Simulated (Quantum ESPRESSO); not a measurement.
# AlAs (F-43m): thermal conductivity from displaced supercells

How well does the lattice of AlAs conduct heat, and how do the transport settings change the answer?

Measurements to reproduce:
- thermal conductivity 98 W/m/K near room temperature (given in “Combining the AFLOW GIBBS and Elastic Libraries to efficiently and robustly screen thermo-mechanical properties of solids”, 2017, arXiv:1611.05714)

Main program and level: Quantum ESPRESSO 7.5; DFT LDA, scalar-relativistic, plane waves, GBRV ultrasoft pseudopotentials.

### 1. The starting structure

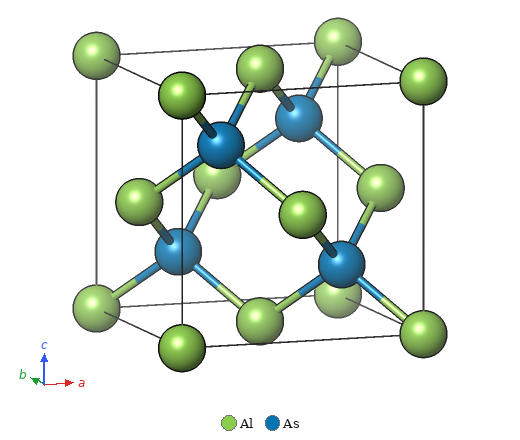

Start, viewed slightly off an axis; aluminium green, arsenic blue. This picture shows the conventional cell, with its axes. Bonds to atoms that aren't drawn are left out. Some periodic images of atoms are drawn too.

### 2. Probe on a coarse mesh

Before spending time, one coarse run tells the gap and the pressure of the starting cell.

File probe.in:

```
&control
   calculation = 'scf'
   prefix = 'x'
   outdir = './tmp'
   pseudo_dir = './pseudo'
   tprnfor = .true.
   tstress = .true.
   verbosity = 'high'
/
&system
   ibrav = 0
   nat = 2
   ntyp = 2
   ecutwfc = 40.0
   ecutrho = 240.0
   occupations = 'smearing'
   smearing = 'gaussian'
   degauss = 0.01
/
&electrons
   conv_thr = 1.0d-07
   mixing_beta = 0.7
   electron_maxstep = 100
/
ATOMIC_SPECIES
 Al     26.9815  Al.upf
 As     74.9216  As.upf
CELL_PARAMETERS angstrom
     0.000000000    2.830400000    2.830400000
     2.830400000    0.000000000    2.830400000
     2.830400000    2.830400000    0.000000000
ATOMIC_POSITIONS crystal
 Al     0.000000000   0.000000000   0.000000000
 As     0.250000000   0.250000000   0.250000000
K_POINTS automatic
 6 6 6 0 0 0
```

Command:

```bash
OMP_NUM_THREADS=1 mpirun -n 8 pw.x -nk 8 -in probe.in > probe.out
```

Log:

```text
Program PWSCF v.7.5

     This program is part of the open-source Quantum ESPRESSO suite
     for quantum simulation of materials; please cite
         "P. Giannozzi et al., J. Phys.:Condens. Matter 21 395502 (2009);
         "P. Giannozzi et al., J. Phys.:Condens. Matter 29 465901 (2017);
         "P. Giannozzi et al., J. Chem. Phys. 152 154105 (2020);
     in publications or presentations arising from this work. More details at

     Message from routine setup:
     using ibrav=0 with symmetry is DISCOURAGED, use correct ibrav instead

     G-vector sticks info
     --------------------
     sticks:   dense  smooth     PW     G-vecs:    dense   smooth      PW
     Sum         955     637    199                19195    10417    1837

     Using Slab Decomposition

     bravais-lattice index     =            0
     lattice parameter (alat)  =       7.5642  a.u.
     unit-cell volume          =     306.0343 (a.u.)^3
     number of atoms/cell      =            2
     number of atomic types    =            2
     number of electrons       =         8.00
     number of Kohn-Sham states=            8
     kinetic-energy cutoff     =      40.0000  Ry
     charge density cutoff     =     240.0000  Ry
     scf convergence threshold =      1.0E-07
     mixing beta               =       0.7000
     number of iterations used =            8  plain     mixing
     Exchange-correlation= SLA  PZ   NOGX NOGC
                           (   1   1   0   0   0   0   0)

     celldm(1)=   7.564177  celldm(2)=   0.000000  celldm(3)=   0.000000
     celldm(4)=   0.000000  celldm(5)=   0.000000  celldm(6)=   0.000000

     crystal axes: (cart. coord. in units of alat)
               a(1) = (   0.000000   0.707107   0.707107 )
               a(2) = (   0.707107   0.000000   0.707107 )
               a(3) = (   0.707107   0.707107   0.000000 )

     reciprocal axes: (cart. coord. in units 2 pi/alat)
               b(1) = ( -0.707107  0.707107  0.707107 )
               b(2) = (  0.707107 -0.707107  0.707107 )
               b(3) = (  0.707107  0.707107 -0.707107 )

     PseudoPot. # 1 for Al read from file:
     ./pseudo/Al.upf
     Pseudo is Ultrasoft + core correction, Zval =  3.0
     Using radial grid of  893 points,  3 beta functions with:
                l(1) =   0
                l(2) =   1
                l(3) =   2
     Q(r) pseudized with  8 coefficients,  rinner =    0.900   0.900   0.900
                                                       0.900   0.900

     PseudoPot. # 2 for As read from file:
     ./pseudo/As.upf
     Pseudo is Ultrasoft + core correction, Zval =  5.0
     Using radial grid of  875 points,  6 beta functions with:
                l(1) =   0
                l(2) =   0
                l(3) =   1
                l(4) =   1
                l(5) =   2
                l(6) =   2
     Q(r) pseudized with  8 coefficients,  rinner =    1.300   1.300   1.300
                                                       1.300   1.300

     atomic species   valence    mass     pseudopotential
     Al                3.00    26.98150     Al( 1.00)
     As                5.00    74.92160     As( 1.00)

     24 Sym. Ops. (no inversion) found

                                    s                        frac. trans.

      isym =  1     identity

 cryst.   s( 1) = (     1          0          0      )
                  (     0          1          0      )
                  (     0          0          1      )

 cart.    s( 1) = (  1.0000000 -0.0000000  0.0000000 )
                  ( -0.0000000  1.0000000  0.0000000 )
                  ( -0.0000000  0.0000000  1.0000000 )

      isym =  2     180 deg rotation - cart. axis [0,0,1]

 cryst.   s( 2) = (     0          1         -1      )
                  (     1          0         -1      )
                  (     0          0         -1      )

 cart.    s( 2) = ( -1.0000000  0.0000000  0.0000000 )
                  (  0.0000000 -1.0000000  0.0000000 )
                  (  0.0000000 -0.0000000  1.0000000 )

      isym =  3     180 deg rotation - cart. axis [0,1,0]

 cryst.   s( 3) = (     0         -1          1      )
                  (     0         -1          0      )
                  (     1         -1          0      )

 cart.    s( 3) = ( -1.0000000 -0.0000000 -0.0000000 )
                  (  0.0000000  1.0000000 -0.0000000 )
                  (  0.0000000  0.0000000 -1.0000000 )

      isym =  4     180 deg rotation - cart. axis [1,0,0]

 cryst.   s( 4) = (    -1          0          0      )
                  (    -1          0          1      )
                  (    -1          1          0      )

 cart.    s( 4) = (  1.0000000  0.0000000 -0.0000000 )
                  ( -0.0000000 -1.0000000 -0.0000000 )
                  ( -0.0000000 -0.0000000 -1.0000000 )

      isym =  5     120 deg rotation - cart. axis [-1,-1,-1]

 cryst.   s( 5) = (     0          0          1      )
[...]
cart.    s( 5) = (  0.0000000  1.0000000 -0.0000000 )
[...]
isym =  6     120 deg rotation - cart. axis [-1,1,1]

 cryst.   s( 6) = (     1         -1          0      )
[...]
cart.    s( 6) = ( -0.0000000 -1.0000000 -0.0000000 )
[...]
isym =  7     120 deg rotation - cart. axis [1,1,-1]

 cryst.   s( 7) = (    -1          1          0      )
[...]
cart.    s( 7) = ( -0.0000000  1.0000000  0.0000000 )
[...]
isym =  8     120 deg rotation - cart. axis [1,-1,1]

 cryst.   s( 8) = (     0          0         -1      )
[...]
cart.    s( 8) = (  0.0000000 -1.0000000  0.0000000 )
[...]
isym =  9     120 deg rotation - cart. axis [1,1,1]

 cryst.   s( 9) = (     0          1          0      )
[...]
cart.    s( 9) = ( -0.0000000  0.0000000  1.0000000 )
[...]
isym = 10     120 deg rotation - cart. axis [-1,1,-1]

 cryst.   s(10) = (    -1          0          1      )
[...]
cart.    s(10) = (  0.0000000 -0.0000000  1.0000000 )
[...]
isym = 11     120 deg rotation - cart. axis [1,-1,-1]

 cryst.   s(11) = (     1          0         -1      )
[...]
cart.    s(11) = (  0.0000000  0.0000000 -1.0000000 )
[...]
isym = 12     120 deg rotation - cart. axis [-1,-1,1]

 cryst.   s(12) = (     0         -1          0      )
[...]
cart.    s(12) = ( -0.0000000 -0.0000000 -1.0000000 )
[...]
occupation numbers
     1.0000   1.0000   1.0000   1.0000   0.0000   0.0000   0.0000   0.0000

          k = 0.1179 0.1179-0.1179 (  1315 PWs)   bands (ev):

    -7.0367   2.4884   4.3669   4.3669   7.2926   9.3002   9.3002   9.7104

     occupation numbers
     1.0000   1.0000   1.0000   1.0000   0.0000   0.0000   0.0000   0.0000

          k = 0.2357 0.2357-0.2357 (  1308 PWs)   bands (ev):

    -6.3597   0.0883   3.9626   3.9626   6.8450   9.4431   9.4431  11.9846

     occupation numbers
     1.0000   1.0000   1.0000   1.0000   0.0000   0.0000   0.0000   0.0000

          k =-0.3536-0.3536 0.3536 (  1308 PWs)   bands (ev):

    -5.8887  -0.9903   3.8000   3.8000   6.6174   9.2626   9.2626  12.2362

     occupation numbers
     1.0000   1.0000   1.0000   1.0000   0.0000   0.0000   0.0000   0.0000

          k = 0.2357 0.0000-0.0000 (  1311 PWs)   bands (ev):

    -6.9464   2.5733   3.8398   3.8398   7.8270   8.4081  10.1941  10.1942

     occupation numbers
     1.0000   1.0000   1.0000   1.0000   0.0000   0.0000   0.0000   0.0000

          k = 0.3536 0.1179-0.1179 (  1315 PWs)   bands (ev):

    -6.3942   0.7368   3.1781   3.3905   7.6164   9.0277  10.1124  10.7955

     occupation numbers
     1.0000   1.0000   1.0000   1.0000   0.0000   0.0000   0.0000   0.0000

          k =-0.2357-0.4714 0.4714 (  1310 PWs)   bands (ev):

    -5.7825  -0.6808   2.4859   3.3565   7.4881   9.3160  10.3643  11.6673

     occupation numbers
     1.0000   1.0000   1.0000   1.0000   0.0000   0.0000   0.0000   0.0000

          k =-0.1179-0.3536 0.3536 (  1315 PWs)   bands (ev):

    -5.9497  -0.3309   2.2789   3.7426   7.7987   9.4061  10.0261  11.9624

     occupation numbers
     1.0000   1.0000   1.0000   1.0000   0.0000   0.0000   0.0000   0.0000

          k = 0.0000-0.2357 0.2357 (  1313 PWs)   bands (ev):

[...]
occupation numbers
[...]
k = 0.4714 0.0000-0.0000 (  1299 PWs)   bands (ev):

[...]
occupation numbers
[...]
k =-0.1179-0.5893 0.5893 (  1300 PWs)   bands (ev):

[...]
occupation numbers
[...]
k =-0.0000-0.4714 0.4714 (  1316 PWs)   bands (ev):

[...]
occupation numbers
[...]
k =-0.7071 0.0000 0.0000 (  1298 PWs)   bands (ev):

    -5.3432  -0.8409   2.4388   2.4388   5.9613   6.8122  14.8265  14.8265

     occupation numbers
     1.0000   1.0000   1.0000   1.0000   0.0000   0.0000   0.0000   0.0000

          k =-0.2357-0.4714 0.7071 (  1300 PWs)   bands (ev):

    -5.8364  -0.0553   1.8765   2.9630   8.2199   9.0719   9.6985  12.4788

     occupation numbers
     1.0000   1.0000   1.0000   1.0000   0.0000   0.0000   0.0000   0.0000

          k =-0.1179-0.3536 0.5893 (  1302 PWs)   bands (ev):

    -5.4781  -0.5361   1.4190   2.5787   8.4881   9.1145  11.2426  11.9611

     occupation numbers
     1.0000   1.0000   1.0000   1.0000   0.0000   0.0000   0.0000   0.0000

          k =-0.7071 0.2357 0.0000 (  1300 PWs)   bands (ev):

    -5.3189  -0.6028   1.6628   1.9063   7.7193   8.6475  11.6666  12.3609

     occupation numbers
     1.0000   1.0000   1.0000   1.0000   0.0000   0.0000   0.0000   0.0000

     the Fermi energy is     5.3143 ev

!    total energy              =     -46.51731152 Ry
     estimated scf accuracy    <          9.5E-09 Ry
     smearing contrib. (-TS)   =      -0.00000000 Ry
     internal energy E=F+TS    =     -46.51731152 Ry

     The total energy is F=E-TS. E is the sum of the following terms:
     one-electron contribution =       4.03387839 Ry
     hartree contribution      =       1.64356488 Ry
     xc contribution           =     -35.37346785 Ry
     ewald contribution        =     -16.82128693 Ry

     convergence has been achieved in   6 iterations

     Forces acting on atoms (cartesian axes, Ry/au):

     atom    1 type  1   force =     0.00000000   -0.00000000    0.00000000
     atom    2 type  2   force =     0.00000000    0.00000000   -0.00000000
     The non-local contrib.  to forces
     atom    1 type  1   force =     0.00000000    0.00000000   -0.00000000
     atom    2 type  2   force =    -0.00000000    0.00000000   -0.00000000
     The ionic contribution  to forces
     atom    1 type  1   force =     0.00000000    0.00000000    0.00000000
     atom    2 type  2   force =     0.00000000   -0.00000000    0.00000000
     The local contribution  to forces
     atom    1 type  1   force =     0.00000000    0.00000000   -0.00000000
     atom    2 type  2   force =    -0.00000000   -0.00000000   -0.00000000
     The core correction contribution to forces
     atom    1 type  1   force =    -0.00000000   -0.00000000    0.00000000
     atom    2 type  2   force =    -0.00000000   -0.00000000   -0.00000000
     The Hubbard contrib.    to forces
     atom    1 type  1   force =     0.00000000    0.00000000    0.00000000
     atom    2 type  2   force =     0.00000000    0.00000000    0.00000000
     The SCF correction term to forces
     atom    1 type  1   force =    -0.00000000   -0.00000000   -0.00000000
     atom    2 type  2   force =     0.00000000   -0.00000000   -0.00000000

     Total force =     0.000000     Total SCF correction =     0.000000

     Computing stress (Cartesian axis) and pressure

          total   stress  (Ry/bohr**3)                   (kbar)     P=       -9.54
  -0.00006484  -0.00000000  -0.00000000           -9.54       -0.00       -0.00
  -0.00000000  -0.00006484   0.00000000           -0.00       -9.54        0.00
  -0.00000000   0.00000000  -0.00006484           -0.00        0.00       -9.54

     kinetic stress (kbar)   1980.91      0.00      0.00
                                0.00   1980.91     -0.00
                                0.00     -0.00   1980.91

     local   stress (kbar)   3956.38      0.00      0.00
                                0.00   3956.38      0.00
                                0.00      0.00   3956.38

     nonloc. stress (kbar)  -2341.98      0.00      0.00
                                0.00  -2341.98     -0.00
                                0.00     -0.00  -2341.98

     hartree stress (kbar)    263.34     -0.00      0.00
                               -0.00    263.34      0.00
                                0.00      0.00    263.34

     exc-cor stress (kbar)  13463.13      0.00      0.00
                                0.00  13463.13      0.00
                                0.00      0.00  13463.13

     corecor stress (kbar) -14636.09      0.00      0.00
                                0.00 -14636.09      0.00
                                0.00      0.00 -14636.09

     ewald   stress (kbar)  -2695.23      0.00      0.00
                                0.00  -2695.23      0.00
                                0.00      0.00  -2695.23

     hubbard stress (kbar)      0.00      0.00      0.00
                                0.00      0.00      0.00
                                0.00      0.00      0.00

     DFT-D   stress (kbar)      0.00      0.00      0.00
[...]
XDM     stress (kbar)      0.00      0.00      0.00
[...]
dft-nl  stress (kbar)      0.00      0.00      0.00
                                0.00      0.00      0.00
                                0.00      0.00      0.00

     TS-vdW  stress (kbar)      0.00      0.00      0.00
                                0.00      0.00      0.00
                                0.00      0.00      0.00

     MDB     stress (kbar)      0.00      0.00      0.00
                                0.00      0.00      0.00
                                0.00      0.00      0.00

     3D-RISM stress (kbar)      0.00      0.00      0.00
                                0.00      0.00      0.00
                                0.00      0.00      0.00

     Writing all to output data dir ./tmp/x.save/ :
     XML data file, charge density, pseudopotentials, collected wavefunctions

   JOB DONE.
```

Wall time 1.3 s (8 MPI ranks of Arm Neoverse V2, shared host); 9.5 s of CPU time.

Numbers from this step:

```
volume per atom   : 22.67 Å³
pressure          : -0.9540 GPa
gap on the k-mesh : 1.327 eV
```

The start is under -0.95 GPa at this level and looks like an insulator or semiconductor on this mesh.

(Continued in part 2 of 5.)

[Logs are printed without paths, hosts, clocks, repeated set-up lines and the standing remarks that a program may print on its own settings, such as how far it seeks lower states.]

[Hosts, paths, dates, database ids (printed as entryN), source tags and the programs' standing remarks are cut or masked in the printed files.]

[A step with changed settings may run another functional than the one named; its input shows which.]

[Of the runs on displaced cells, only some may be shown.]
